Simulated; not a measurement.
## Molecular dynamics of C10H14Br2O4V (charge −1) (part 1 of 4)

The run: molecular dynamics of C10H14Br2O4V, charge −1, multiplicity 3. Method and program: UKS revPBE/6-31G*.

The geometry comes from this level: PBE-D4/def2-SVP. Figures and captions count atoms from 1; the log counts them from 0 in places.

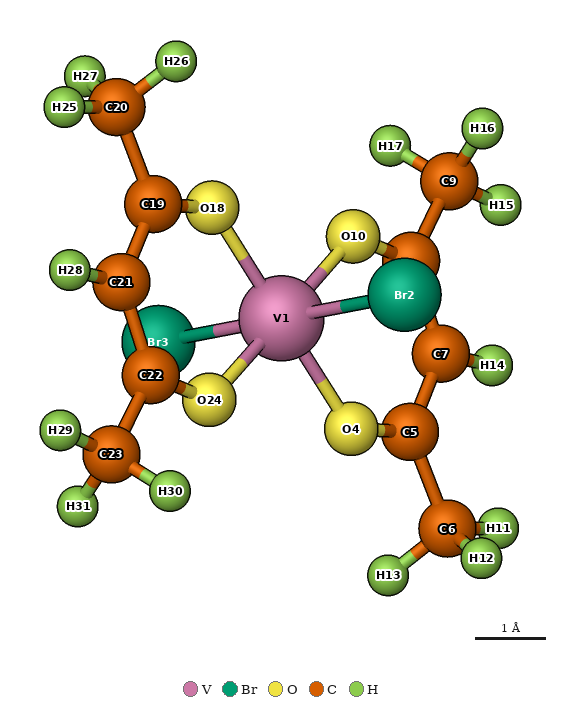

The structure as given in the input (ball-and-stick view, seen at a tilt; atoms are numbered from 1 in the order of the input). Sticks mark near contacts.

**Input**
```yaml
crystal:
  periodic: [false, false, false]
  atoms:
    - {symbol: V, position_ang: [0.004277, -0.004625, 0.004879]}
    - {symbol: Br, position_ang: [-0.062491, -0.088754, 2.528129]}
    - {symbol: Br, position_ang: [0.073629, 0.079727, -2.518730]}
    - {symbol: O, position_ang: [1.990594, -0.026619, 0.059887]}
    - {symbol: C, position_ang: [2.789374, 0.968521, 0.013653]}
    - {symbol: C, position_ang: [4.263091, 0.611520, 0.001988]}
    - {symbol: C, position_ang: [2.394993, 2.326723, -0.020283]}
    - {symbol: C, position_ang: [1.046704, 2.754372, 0.012431]}
    - {symbol: C, position_ang: [0.725549, 4.236210, -0.011183]}
    - {symbol: O, position_ang: [0.032898, 1.980719, 0.067981]}
    - {symbol: H, position_ang: [4.922662, 1.499459, -0.037036]}
    - {symbol: H, position_ang: [4.501377, 0.016584, 0.908017]}
    - {symbol: H, position_ang: [4.472278, -0.039797, -0.871874]}
    - {symbol: H, position_ang: [3.181505, 3.094169, -0.052136]}
    - {symbol: H, position_ang: [1.629621, 4.874337, -0.033163]}
    - {symbol: H, position_ang: [0.114414, 4.493267, 0.878631]}
    - {symbol: H, position_ang: [0.100865, 4.455995, -0.901973]}
    - {symbol: O, position_ang: [-1.980441, 0.024926, -0.048267]}
    - {symbol: C, position_ang: [-2.784609, -0.965949, -0.005508]}
    - {symbol: C, position_ang: [-4.255909, -0.600136, 0.015007]}
    - {symbol: C, position_ang: [-2.396659, -2.326155, 0.017374]}
    - {symbol: C, position_ang: [-1.050213, -2.759453, -0.017858]}
    - {symbol: C, position_ang: [-0.736885, -4.243101, -0.010268]}
    - {symbol: O, position_ang: [-0.032364, -1.990097, -0.063268]}
    - {symbol: H, position_ang: [-4.921468, -1.484411, 0.026013]}
    - {symbol: H, position_ang: [-4.461604, 0.024078, 0.909443]}
    - {symbol: H, position_ang: [-4.488925, 0.025505, -0.871328]}
    - {symbol: H, position_ang: [-3.186776, -3.090143, 0.042676]}
    - {symbol: H, position_ang: [-1.644417, -4.876183, 0.014793]}
    - {symbol: H, position_ang: [-0.103839, -4.475474, 0.871301]}
    - {symbol: H, position_ang: [-0.137201, -4.495225, -0.909319]}
basis:
  gaussian: {orbitals: "6-31G*"}
total_charge: -1
magnetization: {spin_polarized: true, initial_magnetization: 2}
hamiltonian: {xc: {name: revPBE}}
md: {timestep: 2 fs, n_steps: 25, ensemble: nvt_langevin, temperature: 500, initial_velocities: maxwell_boltzmann, friction: 0.01, seed: 590}
scf: {omitted_lower_state_checks: [starts]}
```

Machine: 2 CPU threads, shared host.

Launched with:
```bash
dft run in.yaml --threads 2 --pin off --events-out ev --progress --plain --max-ram 32768MiB --backend cuda --devices 0, --max-vram 18GiB
```

**Output**
```
Functional definition: revPBE
  name "revPBE"
  cite "Zhang & Yang, Phys. Rev. Lett. 80, 890 (1998) doi:10.1103/PhysRevLett.80.890"
  cite "Perdew, Burke & Ernzerhof, Phys. Rev. Lett. 77, 3865 (1996) doi:10.1103/PhysRevLett.77.3865"
  parameter kappa = 1.245
  parameter beta = 0.06672455060314922
  exchange = pbe_x(kappa = kappa, mu = beta*pi^2/3)
  correlation = pbe_c(beta = beta)
these checks for a lower state are left out or cut short: starts
3936 factors; their error is unknown
mean field evaluation 1: about -184496.3281 eV, gradient 9.0e1 eV
mean field evaluation 2: about -183763.1289 eV, gradient 4.0e2 eV
mean field evaluation 4: about -184339.4211 eV, gradient 2.4e2 eV
mean field evaluation 8: about -184535.7691 eV, gradient 2.9e0 eV
mean field evaluation 16: about -184537.3647 eV, gradient 3.5e-3 eV
mean field -184537.36471499 eV, -6781.6230693576 hartree, gradient 5.8e-6 eV, S^2 2.022385; 0 other end points of the search recorded, 0 dependent functions left out
the calculation of the forces begins
reference -184537.36480224 eV, -6781.6230725639 hartree; 101, 99 occupied and 243, 245 virtual orbitals, 3936 factors
md step     0: t =     0.00 fs  T =   483.9 K  F+E_penalty+E_count = -184537.36471499 eV  E_kin = 1.938900 eV  (112 SCF iters)
these checks for a lower state are left out or cut short: starts, cluster_reference, orbital_swaps, neighbouring_geometries, increment
3936 factors; their error is unknown
mean field evaluation 32: about -184536.9133 eV, gradient 4.7e-3 eV
mean field -184536.91331470 eV, -6781.6064807028 hartree, gradient 8.5e-6 eV, S^2 2.022680; 0 other end points of the search recorded, 0 dependent functions left out
the calculation of the forces begins
reference -184536.91340204 eV, -6781.6064839123 hartree; 101, 99 occupied and 243, 245 virtual orbitals, 3936 factors
md step     1: t =     2.00 fs  T =   385.9 K  F+E_penalty+E_count = -184536.91331470 eV  E_kin = 1.546203 eV  (77 SCF iters)
[... from here on the SCF iterations and repeated set-up lines of each step are left out, up to the last step ...]
md step     2: t =     4.00 fs  T =   301.4 K  F+E_penalty+E_count = -184536.77621196 eV  E_kin = 1.207763 eV  (81 SCF iters)
md step     3: t =     6.00 fs  T =   259.2 K  F+E_penalty+E_count = -184536.51617922 eV  E_kin = 1.038604 eV  (83 SCF iters)
md step     4: t =     8.00 fs  T =   250.6 K  F+E_penalty+E_count = -184536.33252801 eV  E_kin = 1.004104 eV  (143 SCF iters)
md step     5: t =    10.00 fs  T =   319.8 K  F+E_penalty+E_count = -184536.66908350 eV  E_kin = 1.281324 eV  (85 SCF iters)
md step     6: t =    12.00 fs  T =   338.0 K  F+E_penalty+E_count = -184536.71043471 eV  E_kin = 1.354302 eV  (81 SCF iters)
md step     7: t =    14.00 fs  T =   299.5 K  F+E_penalty+E_count = -184536.46577421 eV  E_kin = 1.200309 eV  (89 SCF iters)
md step     8: t =    16.00 fs  T =   315.4 K  F+E_penalty+E_count = -184536.54439625 eV  E_kin = 1.264001 eV  (81 SCF iters)
md step     9: t =    18.00 fs  T =   297.7 K  F+E_penalty+E_count = -184536.32020130 eV  E_kin = 1.192798 eV  (84 SCF iters)
md step    10: t =    20.00 fs  T =   348.8 K  F+E_penalty+E_count = -184536.51433724 eV  E_kin = 1.397795 eV  (87 SCF iters)
md step    11: t =    22.00 fs  T =   378.1 K  F+E_penalty+E_count = -184536.64926670 eV  E_kin = 1.515012 eV  (91 SCF iters)
md step    12: t =    24.00 fs  T =   290.1 K  F+E_penalty+E_count = -184536.23804620 eV  E_kin = 1.162633 eV  (73 SCF iters)
md step    13: t =    26.00 fs  T =   272.9 K  F+E_penalty+E_count = -184536.20047480 eV  E_kin = 1.093694 eV  (69 SCF iters)
md step    14: t =    28.00 fs  T =   225.6 K  F+E_penalty+E_count = -184535.96584322 eV  E_kin = 0.904010 eV  (70 SCF iters)
md step    15: t =    30.00 fs  T =   254.4 K  F+E_penalty+E_count = -184536.03953403 eV  E_kin = 1.019248 eV  (72 SCF iters)
md step    16: t =    32.00 fs  T =   348.8 K  F+E_penalty+E_count = -184536.49464435 eV  E_kin = 1.397653 eV  (71 SCF iters)
md step    17: t =    34.00 fs  T =   347.0 K  F+E_penalty+E_count = -184536.38804237 eV  E_kin = 1.390401 eV  (88 SCF iters)
md step    18: t =    36.00 fs  T =   337.4 K  F+E_penalty+E_count = -184536.39901743 eV  E_kin = 1.352087 eV  (89 SCF iters)
md step    19: t =    38.00 fs  T =   328.4 K  F+E_penalty+E_count = -184536.20735074 eV  E_kin = 1.316058 eV  (83 SCF iters)
md step    20: t =    40.00 fs  T =   299.5 K  F+E_penalty+E_count = -184536.09088614 eV  E_kin = 1.200277 eV  (80 SCF iters)
md step    21: t =    42.00 fs  T =   363.7 K  F+E_penalty+E_count = -184536.37494729 eV  E_kin = 1.457283 eV  (82 SCF iters)
md step    22: t =    44.00 fs  T =   403.6 K  F+E_penalty+E_count = -184536.33458657 eV  E_kin = 1.617359 eV  (120 SCF iters)
md step    23: t =    46.00 fs  T =   412.0 K  F+E_penalty+E_count = -184536.38315755 eV  E_kin = 1.651013 eV  (76 SCF iters)
md step    24: t =    48.00 fs  T =   388.5 K  F+E_penalty+E_count = -184536.24688875 eV  E_kin = 1.556677 eV  (82 SCF iters)
these checks for a lower state are left out or cut short: starts, cluster_reference, orbital_swaps, neighbouring_geometries, increment
3936 factors; their error is unknown
mean field evaluation 448: about -184536.2585 eV, gradient 3.6e0 eV
mean field -184536.10446771 eV, -6781.5767561244 hartree, gradient 7.5e-6 eV, S^2 2.023519; 0 other end points of the search recorded, 0 dependent functions left out
the calculation of the forces begins
reference -184536.10455339 eV, -6781.5767592728 hartree; 101, 99 occupied and 243, 245 virtual orbitals, 3936 factors
these checks for a lower state are left out or cut short: starts
3936 factors; their error is unknown
mean field -184536.10446771 eV, -6781.5767561244 hartree, gradient 7.5e-6 eV, S^2 2.023519; 0 other end points of the search recorded, 0 dependent functions left out
the calculation of the forces begins
reference -184536.10455339 eV, -6781.5767592728 hartree; 101, 99 occupied and 243, 245 virtual orbitals, 3936 factors
md step    25: t =    50.00 fs  T =   354.1 K  F+E_penalty+E_count = -184536.10446771 eV  E_kin = 1.418922 eV  (37 SCF iters)
```

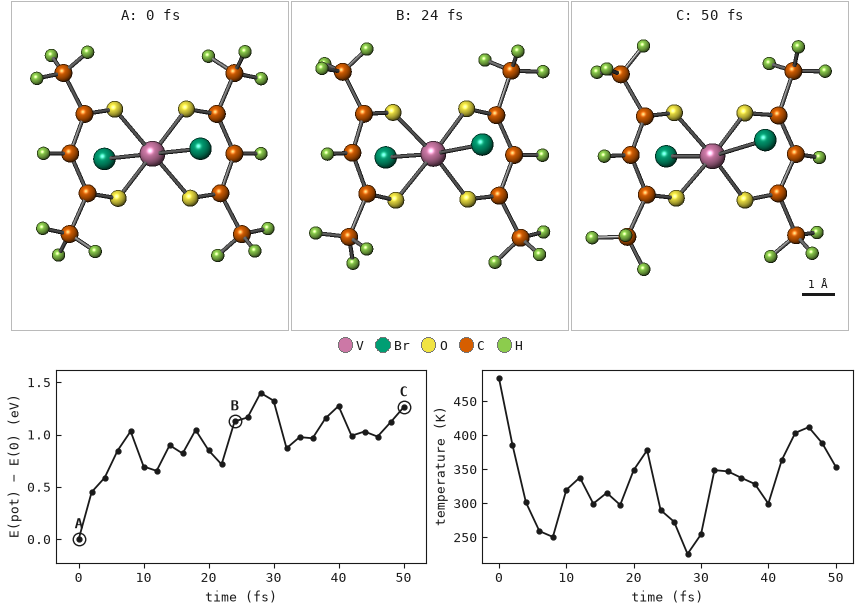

Frames of the molecular dynamics (ball-and-stick, seen at a tilt) above the curves, on which the letters mark them. The trajectory kept here has 26 frames over 50 fs. The temperature starts at 484 K, ranges from 226 to 484 K and averages 334 K over the second half. The potential energy ends 1.260 eV above its first value. After an unweighted best fit of the last frame on the first, the root-mean-square displacement is 0.44 Å, and H30 has moved furthest (1.20 Å).

```
Total energy: -184536.10455339 eV, -6781.5767592728 hartree
Atom 0 at     0.085485    -0.075087    -0.013012 Å, force    -0.511455    -0.330491     0.138086 eV/Å
Atom 1 at    -0.057970     0.043263     2.752548 Å, force     0.225860    -0.208381    -0.481613 eV/Å
Atom 2 at    -0.023647     0.223482    -2.529420 Å, force    -0.099488    -0.156882    -0.503062 eV/Å
Atom 3 at     2.015570    -0.077331    -0.264133 Å, force     0.068487     0.269458     0.761480 eV/Å
Atom 4 at     2.777290     0.963153    -0.178804 Å, force     0.930428    -0.299269    -0.774182 eV/Å
Atom 5 at     4.245871     0.602909    -0.427829 Å, force    -0.559616    -0.154485     1.425936 eV/Å
Atom 6 at     2.406393     2.324257    -0.031145 Å, force    -0.094578    -1.532876     0.090729 eV/Å
Atom 7 at     1.069136     2.692336     0.106570 Å, force    -1.272095     1.187304    -0.269392 eV/Å
Atom 8 at     0.590487     4.194605     0.107804 Å, force    -0.845225    -1.014325     0.935027 eV/Å
Atom 9 at     0.094195     1.842223     0.057706 Å, force     0.164125     1.027271     0.445195 eV/Å
Atom 10 at     4.900001     1.414936    -0.685364 Å, force     0.501417     0.787717    -0.191778 eV/Å
Atom 11 at     4.652334     0.059861     0.440219 Å, force     0.085638     0.338979     0.556588 eV/Å
Atom 12 at     4.295431    -0.177709    -1.141737 Å, force    -0.099765    -0.827732    -1.585603 eV/Å
Atom 13 at     3.212530     2.998532    -0.189455 Å, force     0.563049     1.110478     0.174313 eV/Å
Atom 14 at     1.358288     4.902506     0.390165 Å, force     0.978884     0.306466    -0.225855 eV/Å
Atom 15 at    -0.177646     4.365060     0.991829 Å, force     0.631059    -0.540370    -2.114592 eV/Å
Atom 16 at     0.264814     4.384575    -0.966262 Å, force    -0.318067     0.179449     1.291660 eV/Å
Atom 17 at    -1.883297    -0.102225     0.024819 Å, force    -0.281464    -0.460668     0.413377 eV/Å
Atom 18 at    -2.700974    -1.093019     0.144244 Å, force    -0.472702    -0.173311    -0.337141 eV/Å
Atom 19 at    -4.153381    -0.637304    -0.017871 Å, force    -0.384356     0.787165     1.304225 eV/Å
Atom 20 at    -2.358597    -2.488149     0.228884 Å, force     0.164378     0.367526    -0.218891 eV/Å
Atom 21 at    -1.010920    -2.886235     0.037980 Å, force     0.460208    -0.585230     0.076347 eV/Å
Atom 22 at    -0.671595    -4.413410    -0.037371 Å, force    -0.181828    -1.080320     0.476588 eV/Å
Atom 23 at    -0.039991    -2.057151    -0.101691 Å, force     0.452288    -0.491105     0.261974 eV/Å
Atom 24 at    -4.908711    -1.235239     0.508543 Å, force    -0.022377    -0.875263    -0.343415 eV/Å
Atom 25 at    -4.338196     0.354375     0.509023 Å, force     0.667245    -0.470097    -0.934683 eV/Å
Atom 26 at    -4.356355    -0.568974    -1.098477 Å, force    -0.289949     0.148997     0.042026 eV/Å
Atom 27 at    -3.110382    -3.298799     0.297065 Å, force     0.033864     0.628032     0.069878 eV/Å
Atom 28 at    -1.240283    -4.875764    -0.896322 Å, force     0.769755     0.352899     0.114094 eV/Å
Atom 29 at    -1.155349    -4.970202     0.823027 Å, force     0.337762     0.631689    -0.230643 eV/Å
Atom 30 at     0.440614    -4.761504    -0.014010 Å, force    -1.601482     1.077377    -0.366674 eV/Å
Dipole moment:     0.080237    -0.052021    -0.277668 e Å
Checks for a lower state left out: starts
```

**Trajectory as extended XYZ (Å, eV, eV/Å), 26 frames, from step=0 to step=25**
```
31
Properties=species:S:1:pos:R:3:forces:R:3 step=0 time_fs=0.0 energy=-184537.36472 temperature=483.9
V     0.0043   -0.0046    0.0049    0.0028   0.0035   0.0004
Br   -0.0625   -0.0888    2.5281   -0.0035  -0.0037   0.4305
Br    0.0736    0.0797   -2.5187    0.0030   0.0021  -0.4309
O     1.9906   -0.0266    0.0599   -0.1540  -0.5431   0.0514
C     2.7894    0.9685    0.0137    0.2299   0.5441  -0.0472
C     4.2631    0.6115    0.0020    0.3280  -0.1728   0.0077
C     2.3950    2.3267   -0.0203    0.1854   0.1836  -0.0014
C     1.0467    2.7544    0.0124    0.5686   0.2305  -0.0212
C     0.7255    4.2362   -0.0112   -0.1650   0.3323  -0.0098
O     0.0329    1.9807    0.0680   -0.5543  -0.1487   0.0469
H     4.9227    1.4995   -0.0370   -0.0725  -0.1202   0.0049
H     4.5014    0.0166    0.9080    0.0095   0.0957  -0.1145
H     4.4723   -0.0398   -0.8719    0.0098   0.1057   0.1075
H     3.1815    3.0942   -0.0521   -0.1296  -0.1264   0.0083
H     1.6296    4.8743   -0.0332   -0.1224  -0.0698   0.0036
H     0.1144    4.4933    0.8786    0.1021   0.0013  -0.1115
H     0.1009    4.4560   -0.9020    0.1018   0.0131   0.1119
O    -1.9804    0.0249   -0.0483    0.1489   0.5421  -0.0435
C    -2.7846   -0.9659   -0.0055   -0.2287  -0.5438   0.0284
C    -4.2559   -0.6001    0.0150   -0.3286   0.1732   0.0036
C    -2.3967   -2.3262    0.0174   -0.1881  -0.1813   0.0010
C    -1.0502   -2.7595   -0.0179   -0.5637  -0.2254   0.0299
C    -0.7369   -4.2431   -0.0103    0.1645  -0.3357   0.0008
O    -0.0324   -1.9901   -0.0633    0.5530   0.1443  -0.0471
H    -4.9215   -1.4844    0.0260    0.0736   0.1197  -0.0012
H    -4.4616    0.0241    0.9094   -0.0129  -0.1011  -0.1115
H    -4.4889    0.0255   -0.8713   -0.0093  -0.1024   0.1111
H    -3.1868   -3.0901    0.0427    0.1313   0.1250  -0.0067
H    -1.6444   -4.8762    0.0148    0.1231   0.0689  -0.0038
H    -0.1038   -4.4755    0.8713   -0.1035  -0.0077  -0.1104
H    -0.1372   -4.4952   -0.9093   -0.0991  -0.0030   0.1128
31
Properties=species:S:1:pos:R:3:forces:R:3 step=1 time_fs=2.0 energy=-184536.91332 temperature=385.9
V     0.0060   -0.0042    0.0034   -0.0540  -0.0865   0.0250
Br   -0.0631   -0.0826    2.5343    0.0150  -0.0073   0.3772
Br    0.0701    0.0828   -2.5186    0.0007   0.0066  -0.4435
O     1.9914   -0.0183    0.0413   -0.1814  -0.9427   0.1760
C     2.8071    0.9561    0.0148   -0.5360   1.2571  -0.2897
C     4.2594    0.6111   -0.0098    1.4008  -0.0133  -0.1027
C     2.4024    2.3225   -0.0203    0.1883  -0.1025  -0.0251
C     1.0500    2.7428    0.0120    0.5207   0.3688  -0.1586
C     0.7045    4.2264   -0.0071    2.0856   0.2537  -2.6749
O     0.0223    1.9748    0.0661   -0.1587   0.0410   0.0598
H     4.9167    1.5410   -0.0855   -0.5232  -1.0234   0.1676
H     4.5030    0.0163    0.9075    0.0807   0.3691  -0.3058
H     4.4769   -0.0713   -0.8742   -0.0859   0.3923   0.3341
H     3.1989    3.0756   -0.0997   -0.2367   0.0059   0.1020
H     1.5704    4.9413    0.0382   -0.0810  -0.6567  -0.3123
H     0.1757    4.4572    0.8339   -2.2154   0.6023   2.6672
H     0.1089    4.4832   -0.9180    0.1113  -0.1783   0.4178
O    -1.9794    0.0221   -0.0437    0.0085   0.0706  -0.1662
C    -2.7735   -0.9831   -0.0134   -0.6636  -0.1729   0.6213
C    -4.2563   -0.5853    0.0051   -0.4364  -0.5259  -1.8489
C    -2.3949   -2.3564    0.0438    1.1193   2.0607  -0.2667
C    -1.0572   -2.7743   -0.0163    0.3769   0.4711   0.1797
C    -0.7289   -4.2414   -0.0091    0.1273  -0.7134  -0.3865
O    -0.0257   -1.9859   -0.0663   -0.2791  -0.5242  -0.0614
H    -4.9912   -1.4158    0.0917    0.4109  -0.2086  -0.5871
H    -4.5546    0.0116    0.8303    0.2768   1.2352   1.3158
H    -4.4657    0.0432   -0.9264    0.0622  -0.7244   0.8163
H    -3.1481   -3.0699    0.1076   -1.5288  -1.4671   0.0450
H    -1.6071   -4.9234   -0.0277    0.1155   0.3073  -0.0188
H    -0.1270   -4.4854    0.8753    0.1645  -0.0342   0.2248
H    -0.0924   -4.4587   -0.8923   -0.0849  -0.0602   0.1187
```

Timing: the run behind this (31 atoms in its input) needed 6.2 min of wall time on one NVIDIA H100 GPU, with 2 threads of AMD EPYC 7R13. The machine and GPU were shared, and the program was a development build.
